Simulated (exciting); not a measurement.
## N K-edge absorption of Ca2NF, all-electron BSE

Wanted: the near-edge spectrum and the bound core excitons at the N K edge of Ca2NF.

Method: X-ray absorption, core-level Bethe-Salpeter equation, exchange and statically screened direct term, Tamm-Dancoff, all-electron LAPW+lo LDA, in exciting sodium.

### 1. Starting point

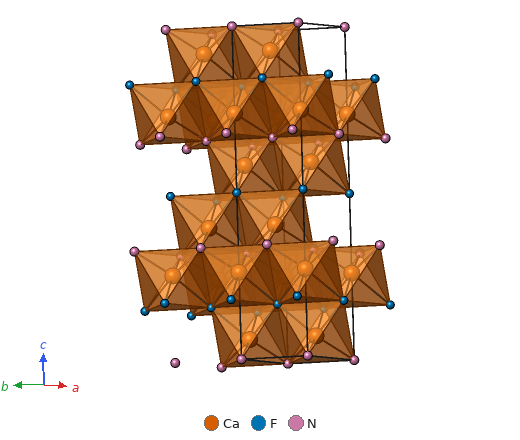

The cell as given, from a free direction (calcium orange, fluorine blue, nitrogen pink). 1×2×1 cells are drawn. This picture shows the conventional cell, with its axes. Bonds to atoms that aren't drawn are left out. Some periodic images of atoms are drawn too.

As a file:

```cif
data_structure
_symmetry_space_group_name_H-M 'P 1'
_symmetry_Int_Tables_number 1
_cell_length_a 6.1705
_cell_length_b 6.1705
_cell_length_c 6.1705
_cell_angle_alpha 33.372
_cell_angle_beta 33.372
_cell_angle_gamma 33.372
_cell_volume 63.30
loop_
_atom_site_label
_atom_site_type_symbol
_atom_site_fract_x
_atom_site_fract_y
_atom_site_fract_z
_atom_site_occupancy
Ca1 Ca 0.73860 0.73860 0.73860 1
Ca2 Ca 0.26140 0.26140 0.26140 1
F3 F 0.50000 0.50000 0.50000 1
N4 N 0.00000 0.00000 0.00000 1
```

Differences between curves are given as r.m.s. difference over r.m.s. height.

### 2. The self-consistent potential

The species files are the program's own, with muffin-tin radii set in the input.

File input.xml:

```
<input>
  <title>Ca2NF</title>
  <structure speciespath="." autormt="false" epslat="1.0e-5">
    <crystal>
      <basevect>3.3481064063 1.9330301350 11.0010794904</basevect>
      <basevect>-3.3481064063 1.9330301350 11.0010794904</basevect>
      <basevect>0.0000000000 -3.8660602699 11.0010794904</basevect>
    </crystal>
    <species speciesfile="Ca.xml" rmt="2.464">
      <atom coord="0.7385980000 0.7385980000 0.7385980000"/>
      <atom coord="0.2614020000 0.2614020000 0.2614020000"/>
    </species>
    <species speciesfile="F.xml" rmt="2.300">
      <atom coord="0.5000000000 0.5000000000 0.5000000000"/>
    </species>
    <species speciesfile="N.xml" rmt="1.937">
      <atom coord="0.0000000000 0.0000000000 0.0000000000"/>
    </species>
  </structure>
  <groundstate do="fromscratch" xctype="LDA_PW" ngridk="4 4 4" rgkmax="7" gmaxvr="14" nempty="8" swidth="0.001" maxscl="100" epsengy="1e-5"/>
</input>
```

Launch:

```bash
> OMP_NUM_THREADS=1 mpirun -n 2 exciting
```

What it wrote:

```text
EXCITING SODIUM started
********************************************************************************
* Ground-state run starting from atomic densities                              *
********************************************************************************
+ Starting initialization                                                      +
 Lattice vectors (cartesian) :
      3.3481064063      1.9330301350     11.0010794904
     -3.3481064063      1.9330301350     11.0010794904
      0.0000000000     -3.8660602699     11.0010794904
 Reciprocal lattice vectors (cartesian) :
      0.9383192385      0.5417388649      0.1903808716
     -0.9383192385      0.5417388649      0.1903808716
      0.0000000000     -1.0834777299      0.1903808716
 Unit cell volume                           :     427.1932968881
 Brillouin zone volume                      :       0.5806509963
 Species :    1 (Ca)
     parameters loaded from                 :    Ca.xml
     name                                   :    calcium
     nuclear charge                         :     -20.00000000
     electronic charge                      :      20.00000000
     atomic mass                            :   73057.72470000
     muffin-tin radius                      :       2.46400000
     # of radial points in muffin-tin       :     350
     atomic positions (lattice) :
       1 :   0.23859800  0.23859800  0.23859800
       2 :   0.76140200  0.76140200  0.76140200
 Species :    2 (F)
     parameters loaded from                 :    F.xml
     name                                   :    fluorine
     nuclear charge                         :      -9.00000000
     electronic charge                      :       9.00000000
     atomic mass                            :   34631.97043000
     muffin-tin radius                      :       2.30000000
     # of radial points in muffin-tin       :     250
     atomic positions (lattice) :
       1 :   0.00000000  0.00000000  0.00000000
 Species :    3 (N)
     parameters loaded from                 :    N.xml
     name                                   :    nitrogen
     nuclear charge                         :      -7.00000000
     electronic charge                      :       7.00000000
     atomic mass                            :   25532.72506000
     muffin-tin radius                      :       1.93700000
     # of radial points in muffin-tin       :     250
     atomic positions (lattice) :
       1 :   0.50000000  0.50000000  0.50000000
 Total number of atoms per unit cell        :       4
 Spin treatment                             :    spin-unpolarised
 Number of Bravais lattice symmetries       :      12
 Number of crystal symmetries               :      12
 k-point grid                               :       4    4    4
 Total number of k-points                   :      13
 k-point set is reduced with crystal symmetries
 R^MT_min * |G+k|_max (rgkmax)              :       7.00000000
 Species with R^MT_min                      :       3 (N)
 Maximum |G+k| for APW functions            :       3.61383583
 Maximum |G| for potential and density      :      14.00000000
 G-vector grid sizes                        :      54    54    54
 Total number of G-vectors                  :   19747
 Maximum angular momentum used for
     APW functions                          :       8
     computing H and O matrix elements      :       8
     potential and density                  :       8
     inner part of muffin-tin               :       2
 Total nuclear charge                       :     -56.00000000
 Total electronic charge                    :      56.00000000
 Total core charge                          :      24.00000000
 Total valence charge                       :      32.00000000
 Number of empty states                     :       8
 Total number of valence states             :      25
 Maximum Hamiltonian size                   :     371
 Maximum number of plane-waves              :     346
 Total number of local-orbitals             :      25
 Exchange-correlation type                  :       3
     Perdew-Wang, Phys. Rev. B 45, 13244 (1992)
 Smearing scheme                            :    Gaussian
 Smearing width                             :       0.00100000
 Using multisecant Broyden potential mixing
+ Ending initialization                                                        +
********************************************************************************
* Groundstate module started                                                   *
********************************************************************************
 Output level for this task is set to normal
+ Self-consistent loop started                                                 +
 Density and potential initialised from atomic data
+ SCF iteration number :    1                                                  +
 Total energy                               :     -1515.96914716
 _______________________________________________________________
 Fermi energy                               :         0.08559760
 Kinetic energy                             :      1518.06814002
 Coulomb energy                             :     -2948.05897271
 Exchange energy                            :       -81.60820281
 Correlation energy                         :        -4.37011166
 DOS at Fermi energy (states/Ha/cell)       :         0.00000000
 Electron charges :
     core                                   :        24.00000000
     core leakage                           :         0.00000007
     valence                                :        32.00000000
     interstitial                           :         2.48540921
     charge in muffin-tin spheres :
                  atom     1    Ca          :        18.15003552
                  atom     2    Ca          :        18.15003552
                  atom     3     F          :         9.41481212
                  atom     4     N          :         7.79970764
     total charge in muffin-tins            :        53.51459079
     total charge                           :        56.00000000
 Estimated fundamental gap                  :         0.21386108
        valence-band maximum at    7      0.5000  0.5000  0.0000
     conduction-band minimum at    1      0.0000  0.0000  0.0000
[... further iterations ...]
| Convergence targets achieved. Performing final SCF iteration                 +
 Total energy                               :     -1511.53852854
 _______________________________________________________________
 Fermi energy                               :         0.16369993
 Kinetic energy                             :      1520.27413573
 Coulomb energy                             :     -2946.35285765
 Exchange energy                            :       -81.11358002
 Correlation energy                         :        -4.34622660
 DOS at Fermi energy (states/Ha/cell)       :         0.00000000
 Electron charges :
     core                                   :        24.00000000
     core leakage                           :         0.00000007
     valence                                :        32.00000000
     interstitial                           :         3.09959005
     charge in muffin-tin spheres :
                  atom     1    Ca          :        18.38372562
                  atom     2    Ca          :        18.38372562
                  atom     3     F          :         9.35003686
                  atom     4     N          :         6.78292185
     total charge in muffin-tins            :        52.90040995
     total charge                           :        56.00000000
 Estimated fundamental gap                  :         0.06434621
        valence-band maximum at    1      0.0000  0.0000  0.0000
     conduction-band minimum at    1      0.0000  0.0000  0.0000
+ Self-consistent loop stopped                                                 +
 STATE.OUT is written
********************************************************************************
* Groundstate module stopped                                                   *
********************************************************************************
 Total time spent (seconds)                 :        35.12
- CAUTION! Warnings have been written in file WARNING.OUT !                    -
| EXCITING SODIUM stopped                                                      =
```

Elapsed: 36 s, on 2 MPI ranks of Arm Neoverse V1, shared host.

The warnings file holds hints only, no warning.

The mesh shows a gap of 1.75 eV. Core levels (Dirac, from the valence top):

| atom | level | energy (eV) |
| --- | --- | --- |
| Ca | 1s1/2 | -3929.0 |
| Ca | 2s1/2 | -404.4 |
| Ca | 2p1/2 | -328.3 |
| Ca | 2p3/2 | -324.6 |
| F | 1s1/2 | -651.3 |
| N | 1s1/2 | -370.4 |

### 3. A richer basis for the empty states

Each species file gets more local orbitals, built from u and its energy derivative at 0.15 Ha and u at 0.9 Ha.

input.xml is that of step 2.

File SPECIES.xml, added lines:

```
<lo l="L">  <!-- L = 0, 1, 2 -->
  <wf matchingOrder="0" trialEnergy="0.1500" searchE="false"/>
  <wf matchingOrder="1" trialEnergy="0.1500" searchE="false"/>
  <wf matchingOrder="0" trialEnergy="0.9000" searchE="false"/>
</lo>
```

Launch:

```bash
> OMP_NUM_THREADS=1 mpirun -n 2 exciting
```

What it wrote:

```text
EXCITING SODIUM started
********************************************************************************
* Ground-state run starting from atomic densities                              *
********************************************************************************
+ Starting initialization                                                      +
[... lattice and species ...]
 Spin treatment                             :    spin-unpolarised
 Number of Bravais lattice symmetries       :      12
[...]
+ Self-consistent loop stopped                                                 +
 STATE.OUT is written
********************************************************************************
* Groundstate module stopped                                                   *
********************************************************************************
 Total time spent (seconds)                 :        35.96
- CAUTION! Warnings have been written in file WARNING.OUT !                    -
| EXCITING SODIUM stopped                                                      =
[key lines of the parts left out:]
Total energy                               :     -1511.54005684
Fermi energy                               :         0.16370380
```

Wall time 38 s (2 MPI ranks).

Against the first ground state the total energy moves by -10 meV an atom and the gap by 0.00 eV.

[end of part 1 of 3]

[Banner, clock and machine lines of the logs are left out without a mark of their own.]

[Logs are printed without paths, hosts, clocks, repeated set-up lines and the standing remarks that a program may print on its own settings, such as how far it seeks lower states.]

[Hosts, paths, dates, database ids (printed as entryN), source tags and the programs' standing remarks are cut or masked in the printed files.]
